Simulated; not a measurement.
# Bands of BeH₂O₂ along high-symmetry lines

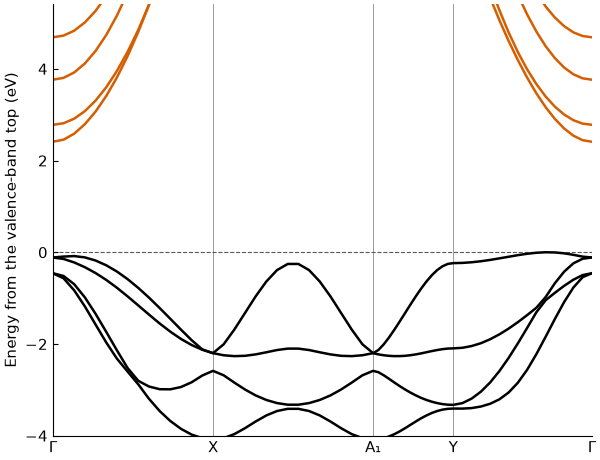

A single layer of BeH₂O₂ with a hexagonal cell, 3.8 Å from its lowest to its highest nuclei, with a = 2.766 Å in the plane. These bands were taken from a PBE calculation by the program (a plane-wave cutoff of 420 eV and 11 × 11 × 1 k-points). Zero is the top of the valence band.

On the lines shown, the highest filled state is between Γ and Y (about 33 % of the way from Γ), the lowest empty one at Γ. The gap between them is 2.41 eV and indirect; the smallest vertical gap is 2.52 eV, at Γ. Gaps from PBE tend to fall short of measured ones, often by a third or more.

| point | highest filled (eV) | lowest empty (eV) | difference (eV) |
| --- | --- | --- | --- |
| Γ | −0.11 | 2.41 | 2.52 |
| X | −2.20 | 9.02 | 11.22 |
| A₁ | −2.20 | 9.02 | 11.22 |
| Y | −0.24 | 7.49 | 7.73 |

Some of these levels lie outside the frame of the plot.

The run (SCF and bands, PBE, BeH2O2, 5 atoms, k-mesh 11×11×1, cutoff 420 eV) took 2.6 s on 4 threads of Intel Xeon Platinum 8488C (Sapphire Rapids), shared host.
